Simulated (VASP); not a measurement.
# Mg on the Ga site in a supercell of GaN, part 7 of 8

Aim: the formation energy and local structure of Mg on the Ga site in GaN. The start is a cell from a database of measured crystal structures.

VASP 6.6.1, plane waves and PAW; the level of theory is named at each step.

So far. Step 7 (Relaxing the atoms): The run ended after 4 ionic steps, 0.020 eV below its first step, once the forces on the free atoms met EDIFFG = -0.03. Step 7 (Relaxing the atoms): Energy at zero smearing: -17.03300 eV.

The database entry behind the starting cell differs from later determinations by our own check (about 0.3 % short, ideal inner coordinate), so it need not match the best structure at ambient conditions.

## 8. The defect cell, spin collinear, charge 0

This step: PBEsol, spin-polarised, with small moments to start from; plane waves and PAW (Mg, Ga, N) (VASP 6.6.1).

System of this step: MgGa63N64. The cell holds 128 atoms: 1 Mg, 63 Ga and 64 N. Cell: a = 12.865 Å, b = 12.865 Å, c = 10.481 Å, α = 90.0°, β = 90.0°, γ = 120.0°. It derives from GaN. Nearest the centre at fractional (0.167, 0.083, 0.250): Mg1 at 0.02 Å, N65 at 1.96 Å, N105 at 1.97 Å, N103 at 1.98 Å, N97 at 2.00 Å, Ga40 at 3.17 Å, Ga33 at 3.17 Å, Ga31 at 3.18 Å.

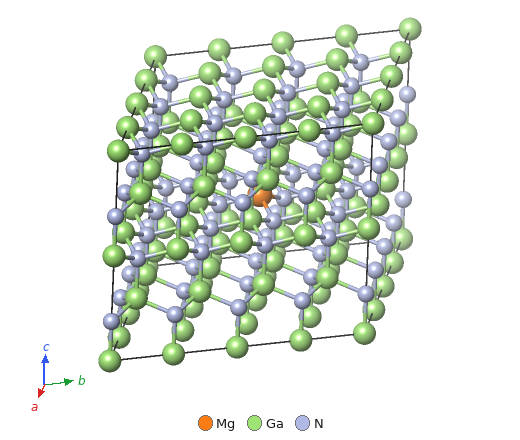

The cell of this step (magnesium orange, gallium green, nitrogen light blue). Bonds to atoms that aren't drawn are left out. Some periodic images of atoms are drawn too.

Atoms within 3.3 Å of the defect's centre start slightly displaced, with symmetry off, so that a distortion can develop. The atoms relax at the host's fixed cell.

INCAR reads:

```
SYSTEM = MgGa63N64
PREC = Normal
ENCUT = 400
EDIFF = 1E-05
NELM = 120
ISMEAR = 0
SIGMA = 0.05
LREAL = Auto
ALGO = Fast
GGA = PS
NBANDS = 352
ISPIN = 2
MAGMOM = 0.6 0 0 0 0 0 0 0 0 0 0 0 0 0 0 0 0 0 0 0 0 0 0 0 0 0 0 0 0 0 0 0 0 0 0 0 0 0 0 0 0 0 0 0 0 0 0 0 0 0 0 0 0 0 0 0 0 0 0 0 0 0 0 0 0.6 0 0 0 0 0 0 0 0 0 0 0 0 0 0 0 0 0 0 0 0 0 0 0 0 0 0 0 0 0 0 0 0 0 0 0 0 0 0.6 0 0.6 0 0 0 0 0 0 0 0 0 0 0 0 0 0 0 0 0 0 0 0 0 0 0
LORBIT = 11
LWAVE = True
LCHARG = .TRUE.
NCORE = 4
LASPH = .TRUE.
IBRION = 2
NSW = 50
ISIF = 2
EDIFFG = -0.03
POTIM = 0.4
MAXMIX = 40
ISYM = 0
```

POSCAR reads:

```
MgGa63N64
1.0
   12.8645120352      0.0000000000      0.0000000000
   -6.4322560176     11.1409942296      0.0000000000
    0.0000000000      0.0000000000     10.4812921330
Mg Ga N
1 63 64
Direct
    0.1667820100      0.0829776100      0.2514694000
    0.1666666700      0.0833333300      0.7496363600
    0.1709827200      0.3358835900      0.2476221000
[... 3 atom lines left out ...]
    0.1690302100      0.8361405700      0.2492684600
[... 1 atom line left out ...]
    0.4189001300      0.0835864900      0.2475082800
[... 1 atom line left out ...]
    0.4140306100      0.3327700700      0.2491806200
[... 13 atom lines left out ...]
    0.9181759600      0.0816694600      0.2548514000
[... 5 atom lines left out ...]
    0.9181162300      0.8375728300      0.2483976200
[... 1 atom line left out ...]
    0.0829204600      0.1650899800      0.4957974600
    0.0807417900      0.1680202700      0.0024691600
[... 4 atom lines left out ...]
    0.0839310900      0.9146245600      0.5037035500
    0.0861625700      0.9189386300      0.0029704800
    0.3363064400      0.1689395700      0.4998527300
    0.3298242800      0.1663030200      0.9974338200
    0.3333333300      0.4166666700      0.4996363600
    0.3333333300      0.4166666700      0.9996363600
[... 2 atom lines left out ...]
    0.3333333300      0.9166666700      0.4996363600
    0.3333333300      0.9166666700      0.9996363600
[... 14 atom lines left out ...]
    0.8333333300      0.9166666700      0.4996363600
    0.8333333300      0.9166666700      0.9996363600
    0.1691330200      0.0831970700      0.4370532700
    0.1687717900      0.0798794700      0.9361873500
    0.1666666700      0.3333333300      0.4378636400
    0.1666666700      0.3333333300      0.9378636400
[... 2 atom lines left out ...]
    0.1666666700      0.8333333300      0.4378636400
    0.1666666700      0.8333333300      0.9378636400
    0.4166666700      0.0833333300      0.4378636400
    0.4166666700      0.0833333300      0.9378636400
    0.4166666700      0.3333333300      0.4378636400
    0.4166666700      0.3333333300      0.9378636400
[... 12 atom lines left out ...]
    0.9166666700      0.0833333300      0.4378636400
    0.9166666700      0.0833333300      0.9378636400
[... 4 atom lines left out ...]
    0.9166666700      0.8333333300      0.4378636400
    0.9166666700      0.8333333300      0.9378636400
    0.0828262000      0.1686385800      0.1845133000
    0.0833333300      0.1666666700      0.6878636400
[... 2 atom lines left out ...]
    0.0833333300      0.6666666700      0.1878636400
[... 1 atom line left out ...]
    0.0821414300      0.9149686700      0.1880221100
    0.0833333300      0.9166666700      0.6878636400
    0.3347128700      0.1636901800      0.1908121900
    0.3333333300      0.1666666700      0.6878636400
    0.3333333300      0.4166666700      0.1878636400
[... 3 atom lines left out ...]
    0.3333333300      0.9166666700      0.1878636400
[... 1 atom line left out ...]
    0.5833333300      0.1666666700      0.1878636400
[... 11 atom lines left out ...]
    0.8333333300      0.6666666700      0.1878636400
[... 1 atom line left out ...]
    0.8333333300      0.9166666700      0.1878636400
    0.8333333300      0.9166666700      0.6878636400
```

KPOINTS reads:

```
Automatic mesh
0
Gamma
1 1 1
0 0 0
```

Potentials, in the order of the species: Mg, Ga and N (PBE family, release 64).

Started as:

```console
$ mpirun -np 16 vasp_gam
```

What it wrote:

```text
[banner, memory and clock lines left out]
running   16 mpi-ranks, on    1 nodes
 distrk:  each k-point on   16 cores,    1 groups
 distr:  one band on    4 cores,    4 groups

 POSCAR found type information on POSCAR MgGaN
 POSCAR found :  3 types and     128 ions
 [... a notice as in an earlier step ...]

 LDA part: xc-table for (Slater+PW92), standard interpolation
 POSCAR, INCAR and KPOINTS ok, starting setup
 FFT: planning ... GRIDC
 FFT: planning ... GRID_SOFT
 FFT: planning ... GRID
 WAVECAR not read
 entering main loop
       N       E                     dE             d eps       ncg     rms          rms(c)
DAV:   1     0.339135238208E+04    0.33914E+04   -0.22765E+05  1416   0.112E+03
DAV:   2    -0.545863372538E+03   -0.39372E+04   -0.36900E+04  1760   0.275E+02
DAV:   3    -0.937359985732E+03   -0.39150E+03   -0.38539E+03  1736   0.902E+01
DAV:   4    -0.948817249918E+03   -0.11457E+02   -0.11366E+02  1832   0.159E+01
DAV:   5    -0.949125234428E+03   -0.30798E+00   -0.30743E+00  1832   0.234E+00    0.699E+01
RMM:   6    -0.830513323255E+03    0.11861E+03   -0.42317E+02  1408   0.243E+01    0.290E+01
RMM:   7    -0.833155274526E+03   -0.26420E+01   -0.77391E+01  1408   0.105E+01    0.167E+01
RMM:   8    -0.831258951616E+03    0.18963E+01   -0.67468E+00  1408   0.388E+00    0.325E+00
RMM:   9    -0.831222295171E+03    0.36656E-01   -0.14342E+00  1497   0.140E+00    0.142E+00
RMM:  10    -0.831234727689E+03   -0.12433E-01   -0.39632E-01  1545   0.686E-01    0.894E-01
RMM:  11    -0.831241280462E+03   -0.65528E-02   -0.34036E-02  1506   0.230E-01    0.557E-01
RMM:  12    -0.831244678063E+03   -0.33976E-02   -0.94858E-03  1412   0.154E-01    0.238E-01
RMM:  13    -0.831243419672E+03    0.12584E-02   -0.63964E-03  1411   0.936E-02    0.790E-02
RMM:  14    -0.831243505064E+03   -0.85392E-04   -0.29991E-03  1419   0.651E-02    0.357E-02
RMM:  15    -0.831243534612E+03   -0.29548E-04   -0.43055E-04  1424   0.265E-02    0.226E-02
RMM:  16    -0.831243531070E+03    0.35414E-05   -0.10524E-04  1330   0.128E-02    0.478E-03
RMM:  17    -0.831243533309E+03   -0.22384E-05   -0.23350E-05   984   0.569E-03
   1 F= -.83124353E+03 E0= -.83122144E+03  d E =-.831244E+03  mag=     0.5301
 curvature:   0.00 expect dE= 0.000E+00 dE for cont linesearch  0.000E+00
 trial: gam= 0.00000 g(F)=  0.112E+01 g(S)=  0.000E+00 ort = 0.000E+00 (trialstep = 0.100E+01)
 search vector abs. value=  0.112E+01
 bond charge predicted
       N       E                     dE             d eps       ncg     rms          rms(c)
DAV:   1    -0.831654689813E+03   -0.41116E+00   -0.82121E+01  1504   0.142E+01    0.209E+00
RMM:   2    -0.831760316495E+03   -0.10563E+00   -0.15459E+00  1408   0.183E+00    0.107E+00
RMM:   3    -0.831752118054E+03    0.81984E-02   -0.18115E-01  1421   0.619E-01    0.546E-01
RMM:   4    -0.831749792511E+03    0.23255E-02   -0.48722E-02  1432   0.282E-01    0.234E-01
RMM:   5    -0.831751080845E+03   -0.12883E-02   -0.13163E-02  1560   0.134E-01    0.138E-01
RMM:   6    -0.831750920931E+03    0.15991E-03   -0.24097E-03  1420   0.673E-02    0.585E-02
RMM:   7    -0.831751025966E+03   -0.10504E-03   -0.81673E-04  1487   0.357E-02    0.369E-02
RMM:   8    -0.831751014127E+03    0.11839E-04   -0.13550E-04  1429   0.167E-02    0.148E-02
RMM:   9    -0.831751018841E+03   -0.47142E-05   -0.57529E-05  1235   0.950E-03
   2 F= -.83175102E+03 E0= -.83172623E+03  d E =-.507486E+00  mag=     0.0099
[... from here on, the cycles between the ionic steps are left out ...]
   3 F= -.83175547E+03 E0= -.83173074E+03  d E =-.511932E+00  mag=     0.0148
   4 F= -.83179914E+03 E0= -.83177438E+03  d E =-.436702E-01  mag=     0.0023
   5 F= -.83179994E+03 E0= -.83177518E+03  d E =-.444727E-01  mag=     0.0017
   6 F= -.83181394E+03 E0= -.83178924E+03  d E =-.140026E-01  mag=    -0.0016
   7 F= -.83181544E+03 E0= -.83179077E+03  d E =-.155011E-01  mag=    -0.0046
   8 F= -.83182059E+03 E0= -.83179596E+03  d E =-.514631E-02  mag=    -0.0047
   9 F= -.83182062E+03 E0= -.83179599E+03  d E =-.517954E-02  mag=    -0.0032
  10 F= -.83182210E+03 E0= -.83179751E+03  d E =-.147866E-02  mag=    -0.0108
  11 F= -.83182211E+03 E0= -.83179751E+03  d E =-.148756E-02  mag=    -0.0066
  12 F= -.83182302E+03 E0= -.83179843E+03  d E =-.918969E-03  mag=    -0.0037
  13 F= -.83182302E+03 E0= -.83179843E+03  d E =-.918934E-03  mag=    -0.0032
  14 F= -.83182347E+03 E0= -.83179887E+03  d E =-.441131E-03  mag=     0.0012
  15 F= -.83182348E+03 E0= -.83179889E+03  d E =-.458102E-03  mag=     0.0002
  16 F= -.83182369E+03 E0= -.83179909E+03  d E =-.208625E-03  mag=     0.0014
  17 F= -.83182374E+03 E0= -.83179914E+03  d E =-.255626E-03  mag=     0.0001
  18 F= -.83182383E+03 E0= -.83179923E+03  d E =-.910709E-04  mag=    -0.0005
  19 F= -.83182388E+03 E0= -.83179928E+03  d E =-.142849E-03  mag=    -0.0002
  20 F= -.83182399E+03 E0= -.83179940E+03  d E =-.110864E-03  mag=    -0.0001
  21 F= -.83182400E+03 E0= -.83179941E+03  d E =-.121803E-03  mag=    -0.0005
 curvature:  -0.64 expect dE=-0.158E-03 dE for cont linesearch -0.271E-06
 trial: gam= 0.56649 g(F)=  0.247E-03 g(S)=  0.000E+00 ort = 0.167E-04 (trialstep = 0.895E+00)
 search vector abs. value=  0.477E-03
 bond charge predicted
       N       E                     dE             d eps       ncg     rms          rms(c)
DAV:   1    -0.831824025608E+03   -0.24317E-04   -0.19867E-02  1472   0.250E-01    0.283E-02
RMM:   2    -0.831824047558E+03   -0.21951E-04   -0.32489E-04  1408   0.283E-02    0.129E-02
RMM:   3    -0.831824050460E+03   -0.29011E-05   -0.44812E-05  1148   0.998E-03
  22 F= -.83182405E+03 E0= -.83179946E+03  d E =-.471871E-04  mag=    -0.0012
 trial-energy change:   -0.000047  1 .order   -0.000070   -0.000230    0.000090
 step:   0.6425(harm=  0.6425)  dis= 0.00070  next Energy=  -831.824086 (dE=-0.824E-04)
 reached required accuracy - stopping structural energy minimisation
 writing wavefunctions
```

Wall time 5.3 min (16 MPI ranks of AMD EPYC 9R45, shared host); peak memory 3.8 GiB; 57 min of CPU time.

From OUTCAR (step 8):

```text
   NELECT =     511.0000    total number of electrons

 E-fermi :   2.7024

 spin component 1
 k-point     1 :       0.0000    0.0000    0.0000
  band No.  band energies     occupation
    ...
    253       2.3332      1.00000
    254       2.6413      0.95801
    255       2.6757      0.77484
    256       2.6766      0.76711
    257       4.4130      0.00000
    258       6.7137      0.00000
    259       6.7264      0.00000
    260       6.7463      0.00000
    261       6.7654      0.00000
    262       6.7659      0.00000
    ...

 spin component 2
 k-point     1 :       0.0000    0.0000    0.0000
  band No.  band energies     occupation
    ...
    252       2.3327      1.00000
    253       2.3332      1.00000
    254       2.6413      0.95801
    255       2.6757      0.77488
    256       2.6766      0.76715
    257       4.4130      0.00000
    258       6.7137      0.00000
    259       6.7264      0.00000
    260       6.7463      0.00000
    261       6.7654      0.00000
    ...

  Total      -23.7469639    -24.0070096    -31.9068225     -0.2608372     -0.0110904     -0.0011757
  in kB      -25.3271651    -25.6045152    -34.0300076     -0.2781942     -0.0118284     -0.0012540
  external PRESSURE =     -28.3205626 kB  Pullay stress =       0.0000000 kB

 POSITION                                       TOTAL-FORCE (eV/Angst)
 -----------------------------------------------------------------------------------
      1.61009      0.92853      2.60706        -0.002257     -0.001776      0.002105
      1.60847      0.92813      7.85759         0.005622      0.001253     -0.008863
     -0.00663      3.70435      2.61225        -0.002207     -0.000520      0.001117
      0.00079      3.71465      7.85630        -0.003147      0.006689      0.007341
     -1.60419      6.50009      2.61771         0.000641      0.001828      0.001249
     -1.60817      6.49863      7.85681         0.007949      0.005944     -0.008837
     -3.22602      9.28274      2.61342        -0.001298     -0.001940     -0.001912
     -3.21319      9.28336      7.85718        -0.003333     -0.002548      0.006048
      4.82191      0.94071      2.61343         0.002813     -0.003308     -0.010577
      4.82581      0.92759      7.85654         0.000146      0.004296      0.011937
      3.22480      3.70469      2.61247        -0.001768      0.000571      0.003017
      3.21650      3.71457      7.85663        -0.003977      0.007747     -0.010527
      1.60826      6.49771      2.61523         0.007347     -0.000613      0.016871
      1.60822      6.49709      7.85579        -0.002356     -0.007258      0.012946
      0.00010      9.28489      2.61523        -0.002936      0.002345      0.019248
     -0.00108      9.28471      7.85585        -0.002447      0.008478      0.025914
      8.04244      0.92550      2.61859        -0.004901     -0.000688     -0.003890
      8.04058      0.92853      7.85623         0.007178      0.009276      0.013191
      6.43166      3.71360      2.61522         0.004842     -0.004548      0.004744
      6.43190      3.71386      7.85700         0.014057     -0.019598     -0.010531
      4.82214      6.50160      2.61800        -0.001635     -0.003584      0.002904
      4.82467      6.49851      7.85655        -0.012967      0.013006     -0.010617
      3.21819      9.28504      2.61558         0.001226     -0.003529     -0.017191
      3.21815      9.28493      7.85603        -0.002903      0.011049      0.004074
[...]
-----------------------------------------------------------------------------------
    total drift:                                0.091370      0.004103     -0.522020

  FREE ENERGIE OF THE ION-ELECTRON SYSTEM (eV)
  ---------------------------------------------------
  free  energy   TOTEN  =      -831.8240504596 eV

  energy  without entropy=     -831.7748777592  energy(sigma->0) =     -831.79946411

 magnetization (x)
# of ion       s       p       d       tot
------------------------------------------
    1        0.000  -0.000  -0.000  -0.000
    2       -0.000  -0.000  -0.000  -0.000
    3        0.000   0.000  -0.000  -0.000
    4        0.000   0.000  -0.000   0.000
    5        0.000   0.000  -0.000   0.000
    6        0.000   0.000  -0.000   0.000
    7        0.000  -0.000  -0.000  -0.000
    8       -0.000  -0.000  -0.000  -0.000
    9        0.000   0.000  -0.000  -0.000
   10       -0.000   0.000  -0.000  -0.000
   11       -0.000  -0.000  -0.000  -0.000
   12        0.000   0.000  -0.000   0.000
   13       -0.000   0.000  -0.000  -0.000
   14        0.000   0.000  -0.000   0.000
   15        0.000   0.000  -0.000  -0.000
   16        0.000   0.000  -0.000   0.000
   17        0.000  -0.000  -0.000  -0.000
   18        0.000   0.000  -0.000   0.000
   19        0.000   0.000  -0.000   0.000
   20       -0.000   0.000  -0.000   0.000
   21        0.000  -0.000  -0.000  -0.000
   22        0.000   0.000  -0.000   0.000
   23        0.000   0.000  -0.000   0.000
[...]
--------------------------------------------------
tot          0.000  -0.000  -0.000  -0.000

[... 6 parts as in an earlier step ...]

[... 4 further parts left out ...]
```

The steps of the relaxation:

```tsv
step	energy less that of the first step (eV)	largest force (eV/Å)
1	0.0000	1.7428
2	-0.5075	0.4809
3	-0.5119	0.4503
4	-0.5556	0.1757
5	-0.5564	0.1831
6	-0.5704	0.1081
7	-0.5719	0.1237
8	-0.5771	0.0806
9	-0.5771	0.0877
10	-0.5786	0.0733
11	-0.5786	0.0684
12	-0.5795	0.0490
13	-0.5795	0.0492
14	-0.5799	0.0575
15	-0.5800	0.0552
16	-0.5802	0.0398
17	-0.5802	0.0370
18	-0.5803	0.0585
19	-0.5803	0.0303
20	-0.5805	0.0358
21	-0.5805	0.0348
22	-0.5805	0.0274
```

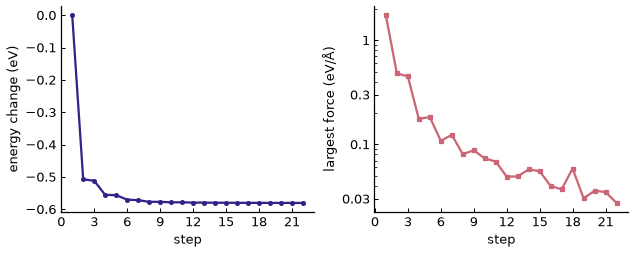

Energy and largest force along the relaxation.

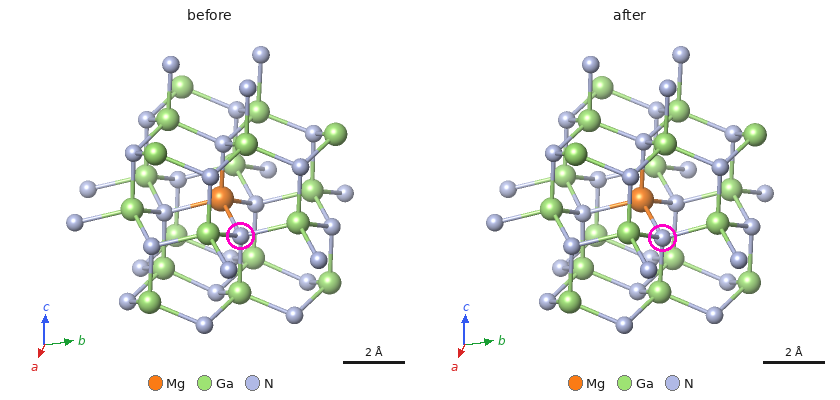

Before and after: the atoms that start within 5 Å of the centre. N105, which moves most, is ringed if it is among them.

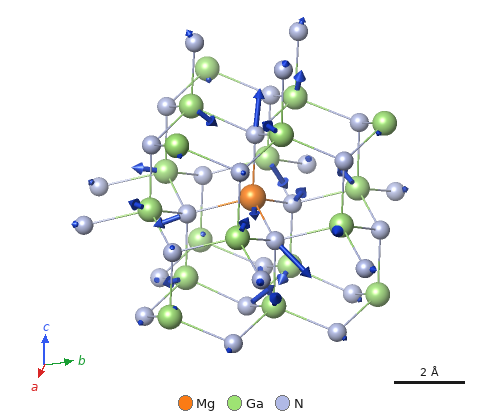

Displacements in the relaxation near the centre, exaggerated; the longest in the cell stands for 0.09 Å.

The atoms that moved most (Å):

```tsv
atom	dx	dy	dz	length
N105	0.028	0.070	-0.054	0.092
N65	-0.030	0.001	0.073	0.079
Ga25	-0.024	0.031	-0.058	0.071
N66	-0.048	0.038	0.023	0.066
Ga42	0.053	0.009	0.037	0.065
Ga3	-0.046	-0.038	0.017	0.062
N103	0.006	-0.054	-0.024	0.059
Ga39	-0.018	0.039	-0.035	0.055
```

This step gave:

| Item | Value |
| --- | --- |
| electronic cycles | 103 |
| electrons | 511 |
| free energy (TOTEN) | -831.8241 eV |
| energy at zero smearing | -831.7995 eV |
| Fermi energy | 2.702 eV |

The spin moment in the PAW sphere vanishes on all atoms.

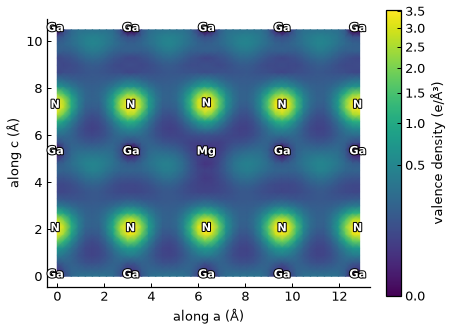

Valence density in the ac plane at fractional y = 0.083, through the centre, with atoms of Mg and Ga and N within 0.45 Å of it. It is the smooth field of the valence electrons, not physical close to the nuclei. The colour scale is stretched toward low values.

The run ended after 22 ionic steps, 0.581 eV below its first step, once the forces on the free atoms met EDIFFG = -0.03.

The 4 first neighbours (N) lie 1.97 Å from the site in the perfect crystal and 2.04 Å on average after the relaxation (+3.7 %).

Levels at the Fermi energy are partly filled: the carrier is shared among close levels or spread over a band.

(Part 7 of 8 ends here.)

[Lines on the potential files, build, host, timing and source positions are cut from VASP's logs without a mark.]

[Logs are printed without paths, hosts, clocks, repeated set-up lines and the standing remarks that a program may print on its own settings, such as how far it seeks lower states.]

[Hosts, paths, dates, database ids (printed as entryN), source tags and the programs' standing remarks are cut or masked in the printed files.]

[Runs that stopped without an error message from VASP are left out.]

[In band tables of VASP the shares of atoms and orbitals are scaled to a sum of 1 inside the atoms' spheres.]
